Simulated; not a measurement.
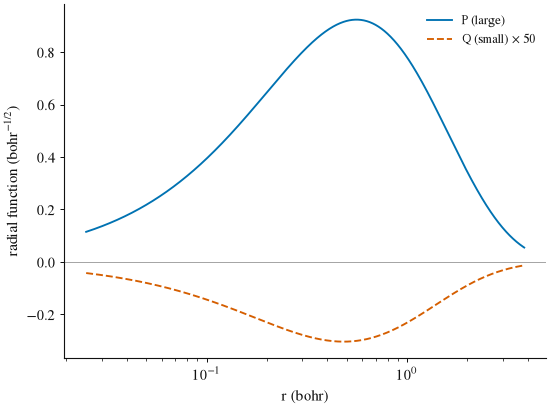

System: a free He atom, configuration 1s2. Method: Dirac Kohn-Sham, PBE, spin-unpolarised, spherical densities, point nucleus; computed with the in-house radial solver.

The plot shows the large and small radial components of the 1s1/2 spinor.

What does the plot show?

The spinor has κ = −1: the large component has l = 0 and 0 radial nodes, the small one has l = 1. The small component carries 0.0038 % of the norm; ⟨r⟩ = 0.946 bohr and the eigenvalue is −15.8 eV.

The run behind this took 0.03 s (wall time) on one thread (processor not recorded).
